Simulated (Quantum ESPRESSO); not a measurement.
# X-ray absorption near the K edge of Zn, by direction of the field

Zinc (Zn) (space group P6₃/mmc, No. 194), with a = 2.670 Å and c = 4.966 Å. The nearest neighbours of the Zn atom in question are 12 Zn at 2.67 to 2.92 Å. Quantum ESPRESSO's XSpectra gave the spectrum, with LDA and dipole transitions into the empty bands. One of the 14 atoms of the repeated cell carries a core hole, and the excited electron sits in the lowest empty state. The lines are broadened by a Lorentzian of 0.83 eV half width that widens to 1.75 eV at 25 eV.

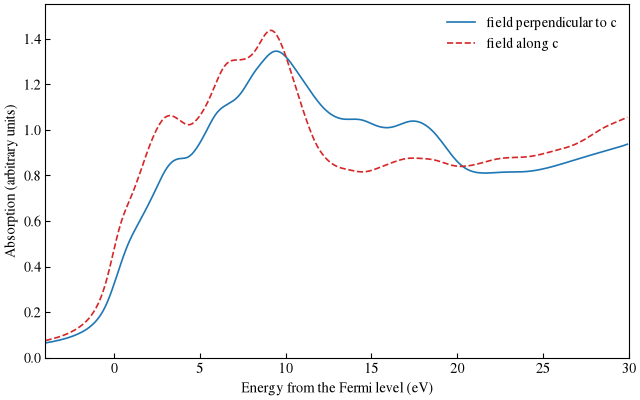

The highest maximum belongs to the field along c, at 9.1 eV; the curve for the field perpendicular to c peaks at 9.4 eV with 94 % of that height. The 1s level is round, so the dependence on direction comes from the empty p states alone. The curves are means over the equivalent atoms of the cell. With holes 5.6 Å apart the shape may not be converged with the size of the cell.

Values given without a source come from calculations.

What the underlying runs cost (LDA, Zn, cutoff 62 Ry), all on 4 MPI ranks of AMD EPYC 9R45 (Zen 5), shared host:

| program | run | atoms | k-mesh | core hole | wall time |
| --- | --- | --- | --- | --- | --- |
| Quantum ESPRESSO's pw.x | SCF | 2 | 11×11×6 | – | 3.5 s |
| Quantum ESPRESSO's pw.x | SCF | 14 | 5×5×4 | XCH | 3.3 min |
| Quantum ESPRESSO's xspectra.x | absorption spectrum | 14 | 5×5×4 | XCH | 7 min |

Each time is that of one step. Some steps read the files of earlier runs, which need not all be listed here.

[This study's Quantum ESPRESSO runs used version 7.5.]
